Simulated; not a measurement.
**Si24H8Cl4O3: geometry relaxation (part 2 of 4)**

Continued. System: Si24H8Cl4O3 (slab, 39 atoms in the cell). Method: DFT PBE+D3(BJ), scalar-relativistic, plane waves, PAW, no spin polarisation; cutoff 420 eV, 2×2×1 k-mesh, Gaussian smearing of 0.05 eV. The structure derives from an entry of the Crystallography Open Database. The input holds or restrains some coordinates. It belongs to a series of runs on one base structure; here: 1 O3 a cell, tilted, over a hollow Cl-Cl site.

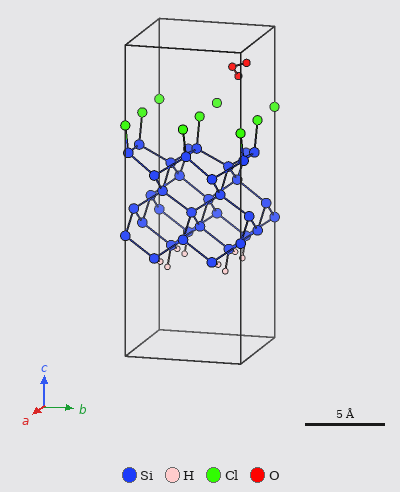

*The geometry at step 15 of the log (ball-and-stick view of the cell of the calculation, with the vacuum cut short, seen slightly off an axis).*

Output, continued:
```
relax step   6: F+E_penalty+E_count = -21407.28017062 eV  Δ(F+E_penalty+E_count) = -4.878e-2 eV  max|allowed force component| = 2.075e-1 eV/Å  Δτ_max = 0.1951 Å  (13 SCF iters, dr2 threshold 9.72e-6 eV, accepted)
SCF 7 converged in 10 iterations: F = -21407.312289 eV  dr2 = 1.14e-6
relax step   7: F+E_penalty+E_count = -21407.31228882 eV  Δ(F+E_penalty+E_count) = -3.212e-2 eV  max|allowed force component| = 1.095e-1 eV/Å  Δτ_max = 0.2000 Å  (10 SCF iters, dr2 threshold 1.51e-5 eV, accepted)
SCF 8 converged in 10 iterations: F = -21407.332971 eV  dr2 = 2.20e-6
relax step   8: F+E_penalty+E_count = -21407.33297096 eV  Δ(F+E_penalty+E_count) = -2.068e-2 eV  max|allowed force component| = 3.476e-1 eV/Å  Δτ_max = 0.1921 Å  (10 SCF iters, dr2 threshold 3.34e-6 eV, accepted)
SCF 9 converged in 11 iterations: F = -21407.341154 eV  dr2 = 3.29e-6
relax step   9: F+E_penalty+E_count = -21407.34115423 eV  Δ(F+E_penalty+E_count) = -8.183e-3 eV  max|allowed force component| = 6.472e-1 eV/Å  Δτ_max = 0.1968 Å  (11 SCF iters, dr2 threshold 3.37e-5 eV, accepted)
SCF 10 converged in 10 iterations: F = -21407.348054 eV  dr2 = 2.70e-6
relax step  10: F+E_penalty+E_count = -21407.34805416 eV  Δ(F+E_penalty+E_count) = -6.900e-3 eV  max|allowed force component| = 3.278e-1 eV/Å  Δτ_max = 0.2000 Å  (10 SCF iters, dr2 threshold 1.00e-4 eV, accepted)
SCF 11 converged in 7 iterations: F = -21407.355747 eV  dr2 = 7.29e-6
relax step  11: F+E_penalty+E_count = -21407.35574735 eV  Δ(F+E_penalty+E_count) = -7.693e-3 eV  max|allowed force component| = 3.252e-1 eV/Å  Δτ_max = 0.0353 Å  (7 SCF iters, dr2 threshold 2.76e-5 eV, accepted)
SCF 12 converged in 8 iterations: F = -21407.375212 eV  dr2 = 2.05e-5
relax step  12: F+E_penalty+E_count = -21407.37521230 eV  Δ(F+E_penalty+E_count) = -1.946e-2 eV  max|allowed force component| = 3.607e-1 eV/Å  Δτ_max = 0.0786 Å  (8 SCF iters, dr2 threshold 2.71e-5 eV, accepted)
SCF 13 converged in 8 iterations: F = -21407.399735 eV  dr2 = 2.01e-5
relax step  13: F+E_penalty+E_count = -21407.39973495 eV  Δ(F+E_penalty+E_count) = -2.452e-2 eV  max|allowed force component| = 3.322e-1 eV/Å  Δτ_max = 0.0877 Å  (8 SCF iters, dr2 threshold 1.00e-4 eV, accepted)
SCF 14 converged in 8 iterations: F = -21407.432874 eV  dr2 = 2.81e-5
relax step  14: F+E_penalty+E_count = -21407.43287354 eV  Δ(F+E_penalty+E_count) = -3.314e-2 eV  max|allowed force component| = 2.790e-1 eV/Å  Δτ_max = 0.1018 Å  (8 SCF iters, dr2 threshold 9.36e-5 eV, accepted)
SCF 15 converged in 13 iterations: F = -21407.472595 eV  dr2 = 7.61e-6
relax step  15: F+E_penalty+E_count = -21407.47259523 eV  Δ(F+E_penalty+E_count) = -3.972e-2 eV  max|allowed force component| = 9.817e-1 eV/Å  Δτ_max = 0.1797 Å  (13 SCF iters, dr2 threshold 5.49e-5 eV, accepted)
SCF 16 converged in 11 iterations: F = -21407.457320 eV  dr2 = 4.52e-6
relax step  16: F+E_penalty+E_count = -21407.45732009 eV  Δ(F+E_penalty+E_count) = +1.528e-2 eV  max|allowed force component| = 1.834e0 eV/Å  Δτ_max = 0.1949 Å  (11 SCF iters, dr2 threshold 1.00e-4 eV, rejected (line search))
SCF 17 converged in 16 iterations: F = -21407.500080 eV  dr2 = 1.57e-8
relax step  17: F+E_penalty+E_count = -21407.50008026 eV  Δ(F+E_penalty+E_count) = -2.749e-2 eV  max|allowed force component| = 3.272e-1 eV/Å  Δτ_max = 0.0975 Å  (16 SCF iters, accepted)
SCF 18 converged in 8 iterations: F = -21407.510538 eV  dr2 = 1.45e-6
relax step  18: F+E_penalty+E_count = -21407.51053761 eV  Δ(F+E_penalty+E_count) = -1.046e-2 eV  max|allowed force component| = 8.964e-2 eV/Å  Δτ_max = 0.1000 Å  (8 SCF iters, dr2 threshold 1.19e-5 eV, accepted)
SCF 19 converged in 12 iterations: F = -21407.514972 eV  dr2 = 7.45e-8
relax step  19: F+E_penalty+E_count = -21407.51497196 eV  Δ(F+E_penalty+E_count) = -4.434e-3 eV  max|allowed force component| = 7.268e-2 eV/Å  Δτ_max = 0.1496 Å  (12 SCF iters, accepted)
SCF 20 converged in 13 iterations: F = -21407.512121 eV  dr2 = 4.72e-8
relax step  20: F+E_penalty+E_count = -21407.51212087 eV  Δ(F+E_penalty+E_count) = +2.851e-3 eV  max|allowed force component| = 4.178e-1 eV/Å  Δτ_max = 0.1996 Å  (13 SCF iters, rejected (line search))
SCF 21 converged in 13 iterations: F = -21407.516477 eV  dr2 = 1.11e-8
relax step  21: F+E_penalty+E_count = -21407.51647683 eV  Δ(F+E_penalty+E_count) = -1.505e-3 eV  max|allowed force component| = 1.225e-1 eV/Å  Δτ_max = 0.0928 Å  (13 SCF iters, accepted)
SCF 22 converged in 11 iterations: F = -21407.517696 eV  dr2 = 1.51e-7
relax step  22: F+E_penalty+E_count = -21407.51769572 eV  Δ(F+E_penalty+E_count) = -1.219e-3 eV  max|allowed force component| = 1.072e-1 eV/Å  Δτ_max = 0.0975 Å  (11 SCF iters, dr2 threshold 9.87e-6 eV, accepted)
SCF 23 converged in 9 iterations: F = -21407.518351 eV  dr2 = 7.43e-8
relax step  23: F+E_penalty+E_count = -21407.51835063 eV  Δ(F+E_penalty+E_count) = -6.549e-4 eV  max|allowed force component| = 4.445e-2 eV/Å  Δτ_max = 0.0558 Å  (9 SCF iters, dr2 threshold 8.79e-6 eV, accepted)
SCF iter   1: F=—  HF=-21407.519413 eV  |F-HF|=—  |Δ(HF+E_count)|=         —  Δρ=9.87e-4  dr2=4.07e-3  ethr=2.50e-5  p=-0.403 e·Å  D=-4.22e-2 V/Å  ΔV_dip=1.24 eV  dr2_dipole=2.79e-6  V_vac-E_F(+/−)=6.03/4.79 eV  ⟨swp⟩=3.0  Hψ=868  notcnv=0  defer=6
efield: sawtooth ramp at fractional position 0.9545 (handed on by an earlier solve), width 0.0400; the density the first Hamiltonian is built on has a dipole p = -0.403 e·Å; the dipole correction subtracts the counter field D = -4.22e-2 V/Å, which shifts the + side's vacuum level by +1.24 eV against the − side's; the planar-averaged density in the ramp window peaks in size at 1.9e-6 e/Å³
preconditioner: auto → LDOS  [insulator: Δε(μ)=0.122 eV  Ē_g=9.038 eV  σ=0.050 eV  W_gap=0.90  n_scr=156 (ndim 8)  ℏωp=10.8 eV  f_vac=0.557  D(μ)=4.77/eV (n_scr^D=6)  ε∞_Penn≈2.4  β→1.0]
SCF iter   2: F=—  HF=-21407.518407 eV  |F-HF|=—  |Δ(HF+E_count)|=   1.01e-3  Δρ=4.74e-4  dr2=1.31e-3  ethr=2.72e-6  p=-0.402 e·Å  D=-4.21e-2 V/Å  ΔV_dip=1.24 eV  dr2_dipole=3.25e-6  V_vac-E_F(+/−)=6.03/4.79 eV  ⟨swp⟩=2.0  Hψ=785  notcnv=0  defer=19
SCF iter   3: F=—  HF=-21407.518241 eV  |F-HF|=—  |Δ(HF+E_count)|=   1.66e-4  Δρ=1.06e-4  dr2=1.15e-4  ethr=8.72e-7  p=-0.403 e·Å  D=-4.22e-2 V/Å  ΔV_dip=1.24 eV  dr2_dipole=1.64e-7  V_vac-E_F(+/−)=6.03/4.79 eV  ⟨swp⟩=2.0  Hψ=634  notcnv=0  defer=19
SCF iter   4: F=—  HF=-21407.518308 eV  |F-HF|=—  |Δ(HF+E_count)|=   6.65e-5  Δρ=6.62e-5  dr2=5.74e-5  ethr=7.69e-8  p=-0.402 e·Å  D=-4.21e-2 V/Å  ΔV_dip=1.24 eV  dr2_dipole=1.50e-7  V_vac-E_F(+/−)=6.03/4.79 eV  ⟨swp⟩=2.0  Hψ=523  notcnv=0  defer=19
SCF iter   5: F=—  HF=-21407.518381 eV  |F-HF|=—  |Δ(HF+E_count)|=   7.29e-5  Δρ=4.48e-5  dr2=5.03e-5  ethr=3.83e-8  p=-0.404 e·Å  D=-4.23e-2 V/Å  ΔV_dip=1.24 eV  dr2_dipole=1.49e-6  V_vac-E_F(+/−)=6.03/4.79 eV  ⟨swp⟩=2.0  Hψ=564  notcnv=0  defer=19
SCF iter   6: F=—  HF=-21407.518415 eV  |F-HF|=—  |Δ(HF+E_count)|=   3.41e-5  Δρ=2.57e-5  dr2=1.12e-5  ethr=3.35e-8  p=-0.402 e·Å  D=-4.21e-2 V/Å  ΔV_dip=1.24 eV  dr2_dipole=6.74e-7  V_vac-E_F(+/−)=6.03/4.79 eV  ⟨swp⟩=2.0  Hψ=562  notcnv=0  defer=19
SCF iter   7: F=—  HF=-21407.518438 eV  |F-HF|=—  |Δ(HF+E_count)|=   2.28e-5  Δρ=1.04e-5  dr2=1.53e-6  ethr=7.47e-9  p=-0.402 e·Å  D=-4.21e-2 V/Å  ΔV_dip=1.24 eV  dr2_dipole=2.01e-10  V_vac-E_F(+/−)=6.03/4.79 eV  ⟨swp⟩=2.0  Hψ=629  notcnv=0  defer=19
SCF iter   8: F=—  HF=-21407.518445 eV  |F-HF|=—  |Δ(HF+E_count)|=   7.52e-6  Δρ=5.56e-6  dr2=5.37e-7  ethr=1.02e-9  p=-0.402 e·Å  D=-4.21e-2 V/Å  ΔV_dip=1.24 eV  dr2_dipole=1.39e-8  V_vac-E_F(+/−)=6.03/4.79 eV  ⟨swp⟩=2.0  Hψ=604  notcnv=0  defer=19
SCF iter   9: F=—  HF=-21407.518449 eV  |F-HF|=—  |Δ(HF+E_count)|=   3.77e-6  Δρ=3.01e-6  dr2=1.44e-7  ethr=3.58e-10  p=-0.402 e·Å  D=-4.21e-2 V/Å  ΔV_dip=1.24 eV  dr2_dipole=4.26e-10  V_vac-E_F(+/−)=6.03/4.79 eV  ⟨swp⟩=2.0  Hψ=534  notcnv=0  defer=19
iter 10 did not close the SCF: its close was put off until two iterations running show no level that it waits for move by more than its bar (scf_convergence_deferred on its scf_iter line)
SCF iter  10: F=-21407.518452 eV  HF=-21407.518451 eV  |F-HF|=7.46e-7  |Δ(HF+E_count)|=   1.97e-6  Δρ=1.32e-6  dr2=4.47e-8  ethr=6.67e-11  p=-0.402 e·Å  D=-4.21e-2 V/Å  ΔV_dip=1.24 eV  dr2_dipole=4.32e-11  V_vac-E_F(+/−)=6.03/4.79 eV  ⟨swp⟩=17.2  Hψ=3505  notcnv=0
iter 11 did not close the SCF: its close was put off until two iterations running show no level that it waits for move by more than its bar (scf_convergence_deferred on its scf_iter line)
SCF iter  11: F=-21407.518452 eV  HF=-21407.518451 eV  |F-HF|=2.48e-7  |Δ(HF+E_count)|=   5.26e-7  Δρ=6.13e-7  dr2=5.88e-9  ethr=2.98e-11  p=-0.402 e·Å  D=-4.21e-2 V/Å  ΔV_dip=1.24 eV  dr2_dipole=4.94e-11  V_vac-E_F(+/−)=6.03/4.79 eV  ⟨swp⟩=11.5  Hψ=3055  notcnv=0
SCF iter  12: F=-21407.518452 eV  HF=-21407.518452 eV  |F-HF|=5.50e-8  |Δ(HF+E_count)|=   1.96e-7  Δρ=2.22e-7  dr2=6.57e-10  ethr=3.92e-12  p=-0.402 e·Å  D=-4.21e-2 V/Å  ΔV_dip=1.24 eV  dr2_dipole=1.94e-12  V_vac-E_F(+/−)=6.03/4.79 eV  ⟨swp⟩=10.8  Hψ=2861  notcnv=0
SCF 24 converged in 12 iterations: F = -21407.518452 eV  dr2 = 6.57e-10
relax step  24: F+E_penalty+E_count = -21407.51845160 eV  Δ(F+E_penalty+E_count) = -1.010e-4 eV  max|allowed force component| = 1.868e-2 eV/Å  Δτ_max = 0.0195 Å  (12 SCF iters, accepted)
WARN: The output density's exchange-correlation potential varies sharply where the density is thin. Do not read a vacuum level from v_tot or v_xc, or from such a field of the output density. On a cell that repeats whose density bears no net charge and no dipole along the vacuum's axis use v_es (v_loc + v_h of the components); under efield.dipole_correction with no amplitude use v_es + v_field, which holds any external_charges[].barrier, or the levels of the report's work_function block, which leave it out; under a non-zero efield.amplitude the vacuum is tilted and has no level; on a cell that repeats and bears such a dipole with no correction it is tilted too, and efield.dipole_correction with no amplitude gives each side of its ramp a level where efield: is served; in a cell that repeats whose density bears a net charge (total_charge, or a fill off its count) it is curved and has none; of a slab under crystal.periodic whose density bears no net charge use v_es, which has a level on each side, short of where the two are joined; of another it falls or rises all the way out and has none; of a slab beside external_charges read slab_vacuum_level instead, which it has where they leave it neutral. The grid or the basis barely resolves most such structure, and the values can differ between equally converged runs; as a rule a tighter scf.convergence.dr2_threshold does not remove it. Where the density itself ripples (under the LDA too) a higher basis.ecutwfc lessens it. The files hold the spikes' plane waves up to the density's cutoff. Files: v_tot_of_output_density and the like, and their columns of v_z.tsv (output.write_potential); v_xc_of_output_density and the like, and their columns of v_comp_z.tsv (output.write_potential_components). Measured: with its Gaussian average of σ = 0.25 Å subtracted twice, the exchange-correlation potential is over 0.1 eV at 1083 of the grid points where the equally averaged density (valence and model cores) is under 1e-3 e/Å³, and 0.625 eV at the most among them, at an averaged density of 3.7e-4 e/Å³. The input density's (outcome.potential() and, of a run that writes arrays, v_tot and v_xc) is over 0.1 eV, so measured, at 1068 points of its own thin density, 0.626 eV at the most. See output.write_potential in the manual, Limitations
SCF converged after 12 iterations
Free energy (F): -21407.518452 eV
Harris-Foulkes:  -21407.518452 eV  (|F-HF|=5.50e-8)
Internal energy: -21407.512413 eV  (E = F + TS)
E sigma→0 (E₀):  -21407.515432 eV
Entropy (-TS):   -0.006039 eV (-0.155 meV/atom)
Fermi energy:    -1.569645 eV
Dipole field:    D = -0.042133 V/Å  (p = -0.402380 e·Å, saw-weighted, corrected)
Work function:   Φ+ = 6.0306 eV   Φ− = 4.7920 eV
Levels:          The Fermi level and band energies are counted from a zero that moves with the ramp; work functions are not
--- Per-component energies (eV) ---
  E_band       = -1113.470411
  E_kinetic    = 2240.479990
  E_local      = -57148.490153  (includes V_loc(G=0)·N_el)
  E_nonlocal   = 893.796132
  E_hartree    = 27515.879676
  E_xc         = -2039.074552
  E_vxc        = -1974.923120  (∫ρ·V_xc dr)
  E_paw        = -15419.570186  (= ΣΔE_a)
  E_vpaw       = -155.829687  (= ΣTr[D̂ρ^β])
  E_aug_tail   = -0.002600  (compensation charges beyond the density's cutoff)
  E_efield     = 0.008477  (sawtooth field / dipole correction)
  E_vefield    = -0.259765  (∫n·V_field dr)
  E_ewald      = 22556.461919
  E_disp       = -7.001115  (pairwise vdW)
  E_smearing   = -0.006039  (= −TS)
  E_closure    = -0.000000  (closes the sum)
  Σ components = -21407.518452   (vs F -21407.518452, Δ=0.00e0)
--- Forces (eV/Å), atoms counted from 1 ---
  atom   1  Si    -0.78646910    -0.00010805     0.24475564
  atom   2  Si    -0.78232882     0.00040123     0.24524036
  atom   3  Si    -0.64472159    -0.00070365     0.27827173
  atom   4  Si    -0.64126465     0.00118845     0.27870319
  atom   5  Si     0.73739956    -0.00049256    -0.18392428
  atom   6  Si     0.73720562     0.00008685    -0.18374002
  atom   7  Si     0.63309105     0.00140835    -0.20133445
  atom   8  Si     0.63366651    -0.00168490    -0.20097949
  atom   9  Si     0.01731004     0.00368459    -0.55173082
  atom  10  Si     0.01956886    -0.00474650    -0.55242266
  atom  11  Si     0.03541911     0.00232442     0.41015294
  atom  12  Si     0.03417284    -0.00228394     0.40962568
  atom  13  Si     0.00005248    -0.00009326     0.00037185
  atom  14  Si    -0.00016358    -0.00020663     0.00058575
  atom  15  Si     0.00007399     0.00005109    -0.00129536
  atom  16  Si     0.00072635    -0.00026486    -0.00104225
  atom  17  Si    -0.00061192    -0.00025990     0.00042454
  atom  18  Si    -0.00009874     0.00053535     0.00138333
  atom  19  Si     0.00054583     0.00027953     0.00033387
  atom  20  Si    -0.00026967     0.00014642     0.00047166
  atom  21  Si     0.00027230    -0.00002385    -0.00093493
  atom  22  Si    -0.00026282     0.00005997    -0.00285292
  atom  23  Si     0.00071092    -0.00202635    -0.00416195
  atom  24  Si     0.00034616     0.00052391    -0.00227630
  atom  25  H      0.00301626    -0.00010052     0.00045458
  atom  26  H     -0.00092245    -0.00020747     0.00047163
  atom  27  H      0.00217627     0.00031190    -0.00017669
  atom  28  H     -0.00107779    -0.00057740     0.00038746
  atom  29  H     -0.00055906     0.00016653     0.00344009
  atom  30  H      0.00040511    -0.00015245     0.00273635
  atom  31  H     -0.00136058     0.00025830     0.00451248
  atom  32  H      0.00060924    -0.00029078     0.00273264
  atom  33  Cl    -0.00075075    -0.00102525     0.00193364
  atom  34  Cl     0.00061101     0.00051936     0.00118536
  atom  35  Cl     0.00014689     0.00594529    -0.00519990
  atom  36  Cl     0.00064854    -0.00108405     0.00125026
  atom  37  O     -0.00727605     0.00294352    -0.00616147
  atom  38  O     -0.00027770    -0.01868459     0.00097341
  atom  39  O      0.01021966     0.01418431     0.00783725
  max |Σ_I F_I| component: 2.07e-5 eV/Å
--- Band table (eV) ---
  k-point 0: bands = ["-29.6258", "-22.8283", "-17.1134", "-16.9837", "-16.9465", "-16.8328", "-14.8185", "-13.0246", "-12.1391", "-11.1530", "-11.1376", "-11.0787", "-11.0684", "-10.6512", "-10.5870", "-10.3759", "-10.1795", "-10.1001", "-10.0289", "-9.7689", "-9.2490", "-9.0842", "-9.0491", "-8.9632", "-8.9419", "-8.9105", "-8.3616", "-7.9219", "-7.8331", "-7.7482", "-7.5614", "-7.1661", "-7.0400", "-6.7134", "-6.5818", "-6.1384", "-5.7633", "-5.6301", "-5.5147", "-5.3791", "-5.2988", "-5.2629", "-4.9847", "-4.9379", "-4.8455", "-4.6563", "-4.6518", "-4.5195", "-4.4538", "-4.4355", "-4.2864", "-4.0741", "-4.0603", "-3.9375", "-3.9164", "-3.8728", "-3.7576", "-3.7144", "-3.6390", "-3.4742", "-3.4243", "-3.2823", "-3.2481", "-3.0893", "-2.9107", "-2.8786", "-2.8556", "-2.5356", "-2.5216", "-2.5050", "-2.3807", "-2.3252", "-2.0564", "-1.9683", "-1.8053", "-1.4970", "-0.5669", "-0.2651", "-0.1715", "0.1380", "0.2253", "0.4316", "0.5417", "0.6959", "0.7771", "0.7960", "1.0421", "1.0631", "1.2316", "1.4246", "1.5920", "1.7987", "1.8291", "1.9072", "1.9257", "1.9562", "2.0745", "2.2225", "2.2829", "2.3104", "2.6538", "2.6880", "2.6933", "2.8142", "2.8467", "2.8675", "2.9606", "3.0304", "3.3733", "3.5655", "3.5841", "3.7475", "3.8052", "3.9722"]
  k-point 1: bands = ["-29.6258", "-22.8283", "-17.0603", "-17.0385", "-16.9004", "-16.8805", "-14.8185", "-12.4950", "-12.4930", "-11.6554", "-11.6526", "-10.6064", "-10.6051", "-10.5411", "-10.5406", "-10.2696", "-10.2633", "-10.1822", "-10.1106", "-10.0786", "-10.0545", "-9.7711", "-9.2155", "-9.2114", "-7.8989", "-7.8971", "-7.7895", "-7.7880", "-7.3686", "-7.3527", "-7.3028", "-7.3012", "-6.6649", "-6.6648", "-6.3502", "-6.3412", "-5.7353", "-5.7266", "-5.4755", "-5.4699", "-5.1583", "-5.1570", "-5.0187", "-5.0126", "-4.8675", "-4.8546", "-4.5304", "-4.4596", "-4.4317", "-4.3577", "-4.3504", "-4.1970", "-4.1896", "-4.1735", "-4.1679", "-4.0599", "-4.0581", "-3.9622", "-3.9382", "-3.8557", "-3.8539", "-3.5131", "-3.5035", "-3.4631", "-3.2722", "-3.1923", "-3.1912", "-2.9925", "-2.9898", "-2.6790", "-2.6735", "-2.4809", "-2.4798", "-2.1275", "-2.1267", "-1.4959", "0.3731", "0.3746", "0.5374", "0.5469", "0.7634", "0.7688", "0.9585", "0.9610", "1.2441", "1.2485", "1.2692", "1.2702", "1.3963", "1.3971", "1.7861", "1.7890", "2.0440", "2.0575", "2.2406", "2.2458", "2.4809", "2.4850", "2.8551", "2.8565", "2.8876", "2.8935", "3.2979", "3.3001", "3.4448", "3.4466", "3.5215", "3.5275", "3.8296", "3.8324", "3.9866", "4.0046", "4.1504", "4.2100"]
```

Run time: the PBE+D3(BJ) relaxation behind this (39 atoms in its input) needed 8.9 min on 4 threads of Intel Xeon Platinum 8488C (Sapphire Rapids), with a peak memory of 4.3 GiB. Command: `dft run input.yaml --threads 4 --pin off --max-ram 10240MiB --backend cpu --events-out ev --progress --plain --runs-dir out`. The host was shared with other jobs. The program was a development build.
